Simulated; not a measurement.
# Charge state 0 of V_Ga in Al3GaN4 (Pm), part 2 of 2

Wanted: the geometry of V_Ga at charge 0 in Al3GaN4 (Pm), and the states that it brings. We take a cell of 96 host atoms with 1 Ga taken out.

Plane-wave PAW DFT, PBEsol; relaxation and single points of a defect supercell.

So far: Set-up; Relaxing the atoms, PBEsol.

## 3. Single point

Level of this step: plane-wave PAW DFT, PBEsol; single point of a neutral defect supercell on the structure relaxed with PBEsol.

Defect states can disperse in a cell of this size, so the energy is taken again at a 2×2×2 shifted mesh, on the relaxed structure. This run also reports how far each state near the gap is spread, and the spin density at the nuclei.

The sampling is now a 2×2×2 shifted mesh.

File q0_M1.point/input.yaml:

```yaml
crystal:
  checkpoint: "../q0_M1.relax.run"
  host: checkpoint
basis:
  ecutwfc: 420
  xc_grid: 2
hamiltonian:
  xc: pbesol
kpoints:
  mp_grid: { grid: [2, 2, 2], shift: [0.5, 0.5, 0.5] }
magnetization:
  spin_polarized: true
  initial_magnetization: 1
  spin_locking: { lock_magnetization: hard }
scf:
  occupations: { method: fermi_dirac, width: 0.01 }
  max_iter: 100
output:
  forces: true
  eigenvalues: true
  charged_corrections:
    epsilon: [4.99, 4.79, 4.8]
    static_epsilon: [9.98, 8.63, 8.67]
    defect_position: [0.74971, 0.666667, 0.333101]
  eigenstates: { localisation: true }
  populations: true
  efg: {}
checkpoint:
  read: "../q0_M1.relax.run"
  write: "../q0_M1.point.run"
  compress: false
  write_wavefunctions: false
  write_every: 100000
```

Started as:

```console
$ dft run input.yaml --threads 4 --pin off --max-ram 14131MiB --backend cpu --events-out ev --progress --plain --runs-dir out
```

Numbers of over 12 decimals in the logs are rounded to 6 here.

What it wrote:

```text
[...]
crystal.checkpoint: the structure is that of <dir>, a `relax` run, at its step 6: its result, under pbesol at a charge of 0 e; 95 atoms read, 0 with a starting moment; crystal.structure_sha256 for this input is
[...]
Crystal: 95 atoms, lattice volume = 1026.364 Å³
Basis set: ecut = 420 eV, 20007 PW (Γ), exchange–correlation on 144×128×150 points (8 copies of the dense FFT grid, shifted against one another)
Bands: 341, of which v1, the nominal top of the filled ones, is band 246 counted from 1 (245 counted from 0)
Symmetry: 1 space group operations
[...]
k-points: 4 of 8 (time reversal used)
[...]
Starting moments: Σ|m| = 1 μB on 95 of 95 sites; this step starts from the density that it was given
[...]
SCF iter   9: F=-78337.172833 eV  HF=-78337.172833 eV  |F-HF|=9.75e-9  |Δ(HF+E_count)|=   3.64e-9  Δρ=6.22e-7 (↑4.29e-7 ↓6.22e-7)  dr2=1.29e-8  dr2_m=7.26e-10  M=1.000 μB ∫|m|=2.990 μB  ethr=1.72e-11  ⟨swp⟩=3.5  Hψ=6457  notcnv=0
SCF 1 converged in 9 iterations: F = -78337.172833 eV  dr2 = 1.29e-8
[...]
SCF converged after 9 iterations
Stability checked in part: among states of this total moment the steps that led to this state did not find it unstable. No probe was made; neither looks for a lower state of another moment (fixed_total_moment; see scf.lower_state_search)
Magnetization: 1.0000 μB (246.0000 up, 245.0000 down)
Absolute magnetization: 2.9977 μB (∫|ρ↑−ρ↓|, with the PAW one-centre terms)
[...]
Per-site moments (μB) at R_I (Å): [(6.088546657486926e-6, 0.775527), (-0.000248089, 0.782567), (-9.65160886350095e-5, 0.781495), [... 92 left out ...]
Free energy (F): -78337.172833 eV
[...]
Internal energy: -78337.172833 eV  (E = F + TS)
E sigma→0 (E₀):  -78337.172833 eV
Fermi energy:    7.784762 (↑ 7.681909, ↓ 7.816615) eV
[...]
--- Forces (eV/Å), atoms counted from 1 ---
  atom   1  Al    -0.00334909     0.00500775     0.00155206
  atom   2  Al    -0.00154611    -0.00865614    -0.00341436
  [... 15 atoms left out ...]
  atom  18  Al     0.01366499     0.00986008    -0.00231265
  [... 15 atoms left out ...]
  atom  34  Al    -0.01359458    -0.00327505    -0.00329576
  [... 2 atoms left out ...]
  atom  37  N     -0.00524782    -0.00248942     0.00230624
  [... 30 atoms left out ...]
  atom  68  Ga    -0.00860496    -0.04021123    -0.02139313
  [... 2 atoms left out ...]
  atom  71  N      0.01668405     0.01310752     0.01623010
  [... 10 atoms left out ...]
  atom  82  Al     0.00476047    -0.00589129    -0.00240961
  atom  83  Al     0.00351433    -0.00274868    -0.00537896
  atom  84  N     -0.00333452     0.00202618     0.00321474
  [... 1 atom left out ...]
  atom  86  N     -0.00835515     0.01722455     0.00075230
  atom  87  N     -0.00203133    -0.02331769    -0.00414317
  [... 8 atoms left out ...]
  max |Σ_I F_I| component: 1.78e-4 eV/Å
--- PAW observables at the nuclei: V_zz in 10²¹ V/m², potentials from the cell's mean, atoms counted from 1 ---
  [... 34 lines on atoms farther from the defect left out ...]
  atom  18  Al V_zz =    -0.829945   η = 0.1321   by run symmetry: allowed
            electrostatic potential = -1231.711344 V   contact ρ = 10040.137825 e/Å³   contact ρ_s (e/Å³): all electrons -0.102445, valence -0.101998
  [... 30 lines on atoms farther from the defect left out ...]
  atom  34  Al V_zz =    -0.828032   η = 0.1178   by run symmetry: allowed
[...]
atom  37  N  V_zz =    +1.494222   η = 0.0298   by run symmetry: allowed
[...]
atom  68  Ga V_zz =    -3.532620   η = 0.4938   by run symmetry: allowed
[...]
atom  71  N  V_zz =    +5.416362   η = 0.5439   by run symmetry: allowed
[...]
atom  82  Al V_zz =    +1.212545   η = 0.1480   by run symmetry: allowed
[...]
atom  83  Al V_zz =    +1.156919   η = 0.1985   by run symmetry: allowed
[...]
atom  84  N  V_zz =    +8.648422   η = 0.0163   by run symmetry: allowed
[...]
atom  86  N  V_zz =    +5.587851   η = 0.5296   by run symmetry: allowed
[...]
atom  87  N  V_zz =    +6.627487   η = 0.0508   by run symmetry: allowed
[...]
--- Band table (eV; the first three rows and the last of 8) ---
[...]
[... further k-points left out ...]
--- Löwdin populations: 95 sites ---
  site symbol       q [e]    m [muB]
     0     Al      1.9136    -0.0000
     1     Al      1.9118    -0.0025
  [... 15 atoms left out ...]
    17     Al      1.9151    -0.0096
  [... 15 atoms left out ...]
    33     Al      1.9152    -0.0097
  [... 2 atoms left out ...]
    36      N      5.9357     0.0202
  [... 30 atoms left out ...]
    67     Ga     12.2783    -0.0127
  [... 2 atoms left out ...]
    70      N      5.7396     0.5233
  [... 10 atoms left out ...]
    81     Al      1.9066     0.0143
    82     Al      1.9167     0.0134
    83      N      5.7285    -0.7449
  [... 1 atom left out ...]
    85      N      5.7339     0.5404
    86      N      5.8045     0.5560
  [... 8 atoms left out ...]
  spilling = 0.005640 (of n_electrons = 491.000000)
```

The job ended after 5.4 min (4 threads of Arm Neoverse V2, shared host; peak memory 6.6 GiB).

Under PBEsol at a 2×2×2 shifted mesh the largest force component on this structure is 0.05 eV/Å.

States next to the filling edge at the first k-point, on the run's own zero (eigenstates.tsv). The participation number counts the atoms that a state is spread over, of 95; bands count from 0.

| spin | band | energy (eV) | occupation | participation | largest share on | share |
| --- | --- | --- | --- | --- | --- | --- |
| down | 239 | 7.010 | 1.00 | 42.7 | N63 | 0.06 |
| down | 240 | 7.039 | 1.00 | 50.4 | N71 | 0.06 |
| down | 241 | 7.071 | 1.00 | 56.9 | N23 | 0.04 |
| down | 242 | 7.204 | 1.00 | 49.8 | N15 | 0.04 |
| down | 243 | 7.228 | 1.00 | 57.9 | N63 | 0.03 |
| down | 244 | 7.577 | 1.00 | 9.9 | N71 | 0.19 |
| down | 245 | 8.057 | 0.00 | 4.7 | N87 | 0.41 |
| down | 246 | 8.276 | 0.00 | 4.7 | N71 | 0.33 |
| down | 247 | 11.753 | 0.00 | 83.1 | N31 | 0.02 |
| down | 248 | 12.213 | 0.00 | 82.6 | Al50 | 0.02 |
| down | 249 | 12.501 | 0.00 | 82.4 | Ga76 | 0.02 |
| up | 240 | 6.993 | 1.00 | 49.4 | N87 | 0.05 |
| up | 241 | 7.042 | 1.00 | 52.5 | N7 | 0.04 |
| up | 242 | 7.119 | 1.00 | 30.7 | N87 | 0.10 |
| up | 243 | 7.180 | 1.00 | 45.5 | N86 | 0.05 |
| up | 244 | 7.252 | 1.00 | 28.3 | N86 | 0.13 |
| up | 245 | 7.370 | 1.00 | 10.7 | N71 | 0.24 |
| up | 246 | 7.993 | 0.00 | 2.6 | N84 | 0.61 |
| up | 247 | 11.739 | 0.00 | 83.5 | N31 | 0.02 |
| up | 248 | 12.205 | 0.00 | 83.2 | Al50 | 0.02 |
| up | 249 | 12.493 | 0.00 | 82.0 | Ga76 | 0.02 |
| up | 250 | 12.632 | 0.00 | 90.5 | Al58 | 0.02 |

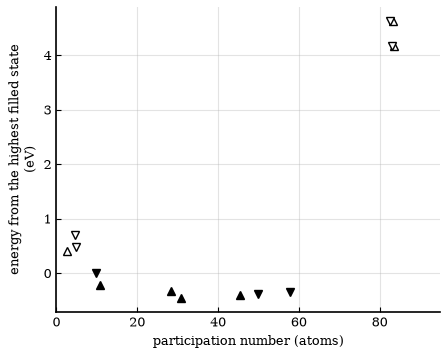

States next to the filling edge at the first k-point: energy against spread. Filled marks are occupied, open marks empty; triangles up and down are the spins.

Under PBEsol at the first k-point of a 2×2×2 shifted mesh, the highest filled state is spin down, spread over 10 of 95 atoms, and the lowest empty one, 0.42 eV above it, is spin up, spread over 3 of 95 atoms.

Valence electrons by atom (Löwdin), nearest atoms first, with the excess over far atoms of the same element, which can also hold differences between inequivalent host sites (the log counts sites from 0):

| atom | distance from the centre (Å) | electrons | excess |
| --- | --- | --- | --- |
| N71 | 2.06 | 5.740 | -0.192 |
| N86 | 2.07 | 5.734 | -0.198 |
| N87 | 2.11 | 5.805 | -0.127 |
| N84 | 2.18 | 5.729 | -0.203 |
| Al18 | 3.10 | 1.915 | 0.001 |
| Al34 | 3.10 | 1.915 | 0.001 |
| N37 | 3.11 | 5.936 | 0.004 |
| Ga68 | 3.11 | 12.278 | -0.002 |

The largest moments in the atoms' spheres: N84 -0.49, N87 0.37, N86 0.36, N71 0.35, N55 0.08, N39 -0.04 μB.

## 4. What came out

```
charge                                                                 : 0
total moment                                                           : 1.00 μB, locked in the input
energy over the lowest state of this charge, uncorrected               : 0.15 eV
energy gained in the first finished relaxation of this state as set up : 3.00 eV, from the randomly displaced start
largest displacement from the ideal sites                              : 0.22 Å
atoms nearest to the centre                                            : N 2.06, N 2.07, N 2.11, N 2.18, Al 3.10, Al 3.10, N 3.11, Ga 3.11, Al 3.11, Al 3.11, Al 3.11, Ga 3.11, Al 3.12, Al 3.12 Å
highest filled state at the first k-point                              : spin down, spread over 10 of 95 atoms
lowest empty state at the first k-point                                : 0.42 eV above it, spin up, spread over 3 of 95 atoms
largest moment in an atom's sphere                                     : -0.49 μB on N84
```

What this shows: With three holes on this vacancy, spin 3/2 (3 μB) is the likely ground state, so this state at a lower moment may be an excited one. place-levels (PBEsol) holds charge 0 at 3 μB (lowest) and 1 μB (0.15 eV over the lowest), and puts (+1/0) at -0.14 eV and (0/−1) at 0.92 eV above the valence top, with a gap of 3.48 eV. At charge 0 the cell relaxes by 3.00 eV from its start (a figure that depends in part on that start) in its first finished relaxation; after the last one (PBEsol) atoms stand up to 0.22 Å from the ideal sites; at the first k-point the highest filled state is spread over 10 of 95 atoms and the lowest empty one lies 0.42 eV above it. Another run of this charge, with another spin or start, lies 0.15 eV lower under PBEsol at a 2×2×2 shifted mesh, a margin that sampling or further relaxation can turn. The energy fell by 2.996 eV from the randomly displaced start; against the sites as typed, N84 ends farthest off, by 0.22 Å, once the mean shift is taken out. Limits: PBEsol makes the gap too small and tends to spread out bound carriers.

[Logs are printed without paths, hosts, clocks, repeated set-up lines and the standing remarks that a program may print on its own settings, such as how far it seeks lower states.]

[Hosts, paths, dates, database ids (printed as entryN), source tags and the programs' standing remarks are cut or masked in the printed files.]

[A defect's name tells the site on which it was built; relaxed atoms can leave that site.]

[For some hosts the program warned that the k-mesh of the response run may be too coarse for force constants and the static dielectric constant; such warnings are not shown here.]
